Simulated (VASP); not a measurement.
# Electron bands of PbS, by element

Galena (PbS) in the cubic space group Fm3̄m, a = 5.931 Å. Calculated in VASP with the TB-mBJ functional (a plane-wave cutoff of 350 eV and 6 × 6 × 6 k-points). The size of the dots shows how much of each state lies on each element, as shares of the weight projected on atoms.

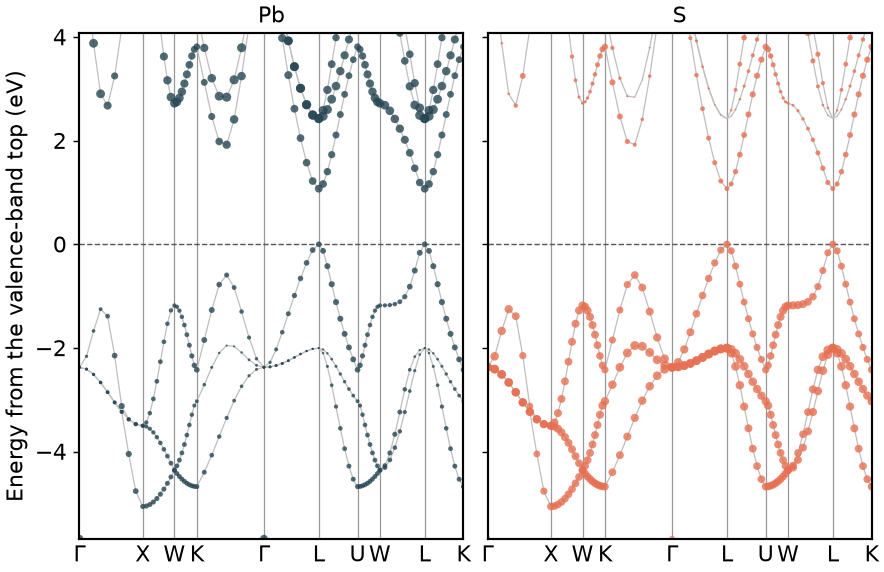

At the valence-band top, at L, 62 % of the weight lies on S and 38 % on Pb. At the conduction-band bottom, at L, 72 % of the weight lies on Pb and 28 % on S. Both band edges lie at L on this path. The smallest gap on the path, 1.07 eV, is a vertical one to within 0.01 eV. The run leaves out spin–orbit coupling, which for Pb splits and shifts bands noticeably.

Measured cost: 36 s on 4 MPI ranks of Intel Xeon Platinum 8488C (Sapphire Rapids), shared host (VASP, SCF and bands, TB-mBJ, PbS, 2 atoms, k-mesh 6×6×6, cutoff 350 eV).
